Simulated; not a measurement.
# Formation energy and levels of the substitutional impurity Mn_B in BP (F-43m)

Wanted: the transition levels of a substitutional impurity in BP (F-43m), from a cell of 54 host atoms with 1 B taken out and 1 Mn put in.

Program: an electronic-structure code. Level of theory: place-levels on r2SCAN runs: charge-transition levels and formation energies with image-charge correction and potential alignment at the atomic sites; PAW set soft_1. Results are calculated unless marked as measured.

## 1. Starting point

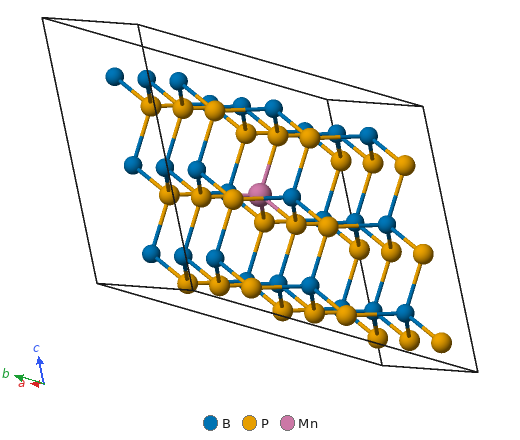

The starting structure, seen from a free direction (boron blue, phosphorus orange, manganese pink).

The cell holds 54 atoms: 26 B, 27 P and 1 Mn. Cell: a = 9.623 Å, b = 9.623 Å, c = 9.623 Å, α = 60.0°, β = 60.0°, γ = 60.0°. It derives from BP (space group F-43m). Nearest the centre at fractional (0.667, 0.333, 0.667): Mn47 at 0.00 Å, P22 at 1.96 Å, P40 at 1.96 Å, P24 at 1.96 Å, P28 at 1.96 Å, B41 at 3.21 Å, B35 at 3.21 Å, B29 at 3.21 Å.

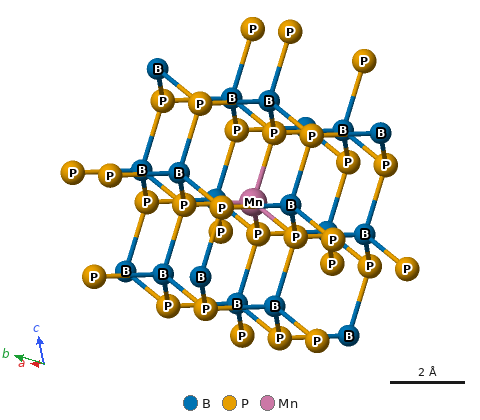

The atoms within 5 Å of the centre.

The host's dielectric constants go in as inputs: 9.31 for the electrons alone, 9.42 with the ions, computed on the host (DFPT, PBEsol, on the r2SCAN cell), and a cell off the functional's own equilibrium shifts the ionic part.

The cell's shortest repeat is 9.6 Å.

## 2. What was run first

A transition level is the Fermi level at which two charge states cost the same, so each charge needs its own total energy, at its own relaxed structure.

Random displacements of about 0.05 Å break the site symmetry at the start, so that the relaxation can reach a distorted minimum if there is one. Forces are taken on a 2×2×2 shifted mesh. The cell holds 2 electrons more than the neutral one, with a uniform background that keeps it neutral on the whole.

The sampling was tested on the host first: at the k-points planned (1x1x1 shifted 0.25 0.25 0.25) its energy lies 0.152 eV an atom from the dense-mesh value, so the final energies take a denser sampling.

One of the inputs; charge, spin and start change from state to state.

Contents of qm2.relax/input.yaml:

```yaml
crystal:
  lattice:
    - [0.0, 6.80455623, 6.80455623]
    - [6.80455623, 0.0, 6.80455623]
    - [6.80455623, 6.80455623, 0.0]
  atoms:
    - { symbol: B, position: [0.0, 0.0, 0.0] }
    - { symbol: P, position: [0.25, 0.25, 0.25] }
[... 2 atom lines left out ...]
    - { symbol: B, position: [0.0, 0.0, 0.66666667] }
    - { symbol: P, position: [0.25, 0.25, 0.91666667] }
[... 2 atom lines left out ...]
    - { symbol: B, position: [0.0, 0.33333333, 0.33333333] }
    - { symbol: P, position: [0.25, 0.58333333, 0.58333333] }
    - { symbol: B, position: [0.0, 0.33333333, 0.66666667] }
[... 10 atom lines left out ...]
    - { symbol: P, position: [0.58333333, 0.25, 0.58333333] }
[... 1 atom line left out ...]
    - { symbol: P, position: [0.58333333, 0.25, 0.91666667] }
    - { symbol: B, position: [0.33333333, 0.33333333, 0.0] }
    - { symbol: P, position: [0.58333333, 0.58333333, 0.25] }
[... 1 atom line left out ...]
    - { symbol: P, position: [0.58333333, 0.58333333, 0.58333333] }
    - { symbol: B, position: [0.33333333, 0.33333333, 0.66666667] }
[... 5 atom lines left out ...]
    - { symbol: B, position: [0.33333333, 0.66666667, 0.66666667] }
[... 1 atom line left out ...]
    - { symbol: B, position: [0.66666667, 0.0, 0.0] }
[... 2 atom lines left out ...]
    - { symbol: P, position: [0.91666667, 0.25, 0.58333333] }
    - { symbol: B, position: [0.66666667, 0.0, 0.66666667] }
[... 1 atom line left out ...]
    - { symbol: B, position: [0.66666667, 0.33333333, 0.0] }
[... 1 atom line left out ...]
    - { symbol: B, position: [0.66666667, 0.33333333, 0.33333333] }
[... 1 atom line left out ...]
    - { symbol: Mn, position: [0.66666667, 0.33333333, 0.66666667] }
[... 3 atom lines left out ...]
    - { symbol: B, position: [0.66666667, 0.66666667, 0.33333333] }
[... 1 atom line left out ...]
    - { symbol: B, position: [0.66666667, 0.66666667, 0.66666667] }
    - { symbol: P, position: [0.91666667, 0.91666667, 0.91666667] }
  host:
    repeats: [3, 3, 3]
    atoms:
      - { symbol: B, position: [0.0, 0.0, 0.0] }
      - { symbol: P, position: [0.75, 0.75, 0.75] }
total_charge: -2
basis:
  ecutwfc: 500
  xc_grid: 2
hamiltonian:
  xc: r2scan
  pseudopotentials: { kind: paw, paw: { folder: soft_1 } }
kpoints:
  mp_grid: { grid: [2, 2, 2], shift: [0.5, 0.5, 0.5] }
scf:
  occupations: { method: fixed }
  max_iter: 80
output:
  forces: true
  charged_corrections:
    epsilon: 9.31
    static_epsilon: 9.42
    defect_position: [0.666667, 0.333333, 0.666667]
relax:
  f_tol: 0.02
  max_steps: 80
  random_displacement: { amplitude: 0.05, seed: 1775 }
checkpoint:
  write: "../qm2.relax.run"
  compress: false
  write_wavefunctions: true
  write_every: 100000
```

The run is started by

```bash
$ dft run input.yaml --threads 4 --pin off --max-ram 7536MiB --backend cpu --events-out ev --progress --plain --runs-dir out
```

The run of this state that the levels use, under r2SCAN:

Contents of qm2.point/input.yaml:

```yaml
crystal:
  checkpoint: "../qm2.relax.run"
  host: checkpoint
total_charge: -2
basis:
  ecutwfc: 500
  xc_grid: 2
hamiltonian:
  xc: r2scan
  pseudopotentials: { kind: paw, paw: { folder: soft_1 } }
kpoints:
  mp_grid: { grid: [2, 2, 2], shift: [0.5, 0.5, 0.5] }
scf:
  occupations: { method: fixed }
  max_iter: 80
output:
  forces: true
  eigenvalues: true
  charged_corrections:
    epsilon: 9.31
    static_epsilon: 9.42
    defect_position: [0.666667, 0.333333, 0.666667]
  eigenstates: { localisation: true }
  populations: true
  band_densities: [{ bands: [v1, v1] }, { bands: [c1, c1] }]
  write_density: true
  write_potential: true
  volumetric_format: npy
  elf: true
checkpoint:
  read: "../qm2.relax.run"
  write: "../qm2.point.run"
  compress: false
  write_wavefunctions: false
  write_every: 100000
```

Relaxations under r2SCAN at a 2×2×2 shifted mesh; times on 4 threads of Arm Neoverse V1, shared host:

```csv
charge,moment (μB),occupations,outcome,steps,largest displacement against the far atoms (Å),time
−2,0,fixed,converged,5,0.14,3.5 min
−2,4,fixed,converged,5,0.22,7 min
−2,2,fixed,converged,8,0.22,10 min
−1,1,fixed,converged,4,0.13,5.6 min
−1,5,fixed,converged,4,0.21,5.8 min
−1,3,fixed,converged,9,0.24,17 min
0,0,fixed,converged,4,0.14,2.9 min
0,4,fixed,converged,8,0.26,9.3 min
0,2,fixed,converged,5,0.18,8.6 min
+1,1,fixed,converged,5,0.19,9.3 min
+1,3,fixed,converged,5,0.23,6.6 min
```

Single points under r2SCAN at a 2×2×2 shifted mesh; times on 4 threads of Arm Neoverse V1, shared host:

```csv
charge,moment (μB),occupations,outcome,time
−2,0,fixed,converged,31 s
−2,4,fixed,converged,62 s
−2,2,fixed,converged,60 s
−1,1,fixed,converged,71 s
−1,5,fixed,converged,61 s
−1,3,fixed,converged,62 s
0,0,fixed,converged,30 s
0,4,fixed,converged,64 s
0,2,fixed,converged,58 s
+1,1,fixed,converged,58 s
+1,3,fixed,converged,70 s
```

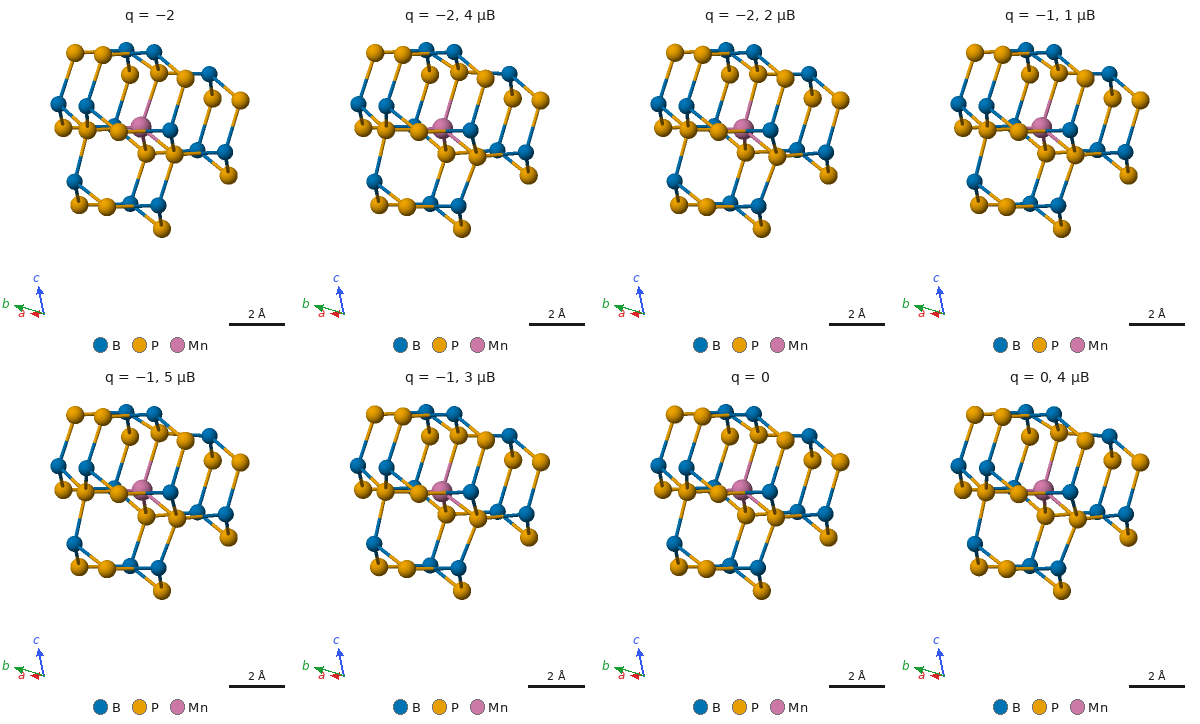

The structures near the centre after relaxation with r2SCAN, by charge.

Distances (Å) from Mn47 to the nearest atoms after relaxation with r2SCAN:

```csv
charge,moment (μB),1.,2.,3.,4.,5.,6.
−2,0,P 2.08,P 2.08,P 2.08,P 2.09,B 3.18,B 3.18
−2,4,P 2.15,P 2.16,P 2.16,P 2.16,B 3.21,B 3.21
−2,2,P 2.09,P 2.09,P 2.09,P 2.09,B 3.18,B 3.18
−1,1,P 2.09,P 2.09,P 2.09,P 2.09,B 3.21,B 3.22
−1,5,P 2.18,P 2.18,P 2.18,P 2.18,B 3.24,B 3.24
−1,3,P 2.13,P 2.13,P 2.14,P 2.14,B 3.15,B 3.18
0,0,P 2.10,P 2.10,P 2.10,P 2.10,B 3.23,B 3.23
0,4,P 2.17,P 2.18,P 2.19,P 2.19,B 3.20,B 3.20
0,2,P 2.13,P 2.13,P 2.13,P 2.14,B 3.21,B 3.22
+1,1,P 2.13,P 2.14,P 2.14,P 2.14,B 3.21,B 3.22
+1,3,P 2.18,P 2.18,P 2.18,P 2.19,B 3.22,B 3.22
```

(Continued in part 2 of 2.)

[Logs are printed without paths, hosts, clocks, repeated set-up lines and the standing remarks that a program may print on its own settings, such as how far it seeks lower states.]

[Hosts, paths, dates, database ids (printed as entryN), source tags and the programs' standing remarks are cut or masked in the printed files.]

[Where a table of states has a column of steps, it counts the stored structures, which are thinned; the runs took as many ionic steps or more.]

[A defect's name tells the site on which it was built; relaxed atoms can leave that site.]

[For some hosts the program warned that the k-mesh of the response run may be too coarse for force constants and the static dielectric constant; such warnings are not shown here.]
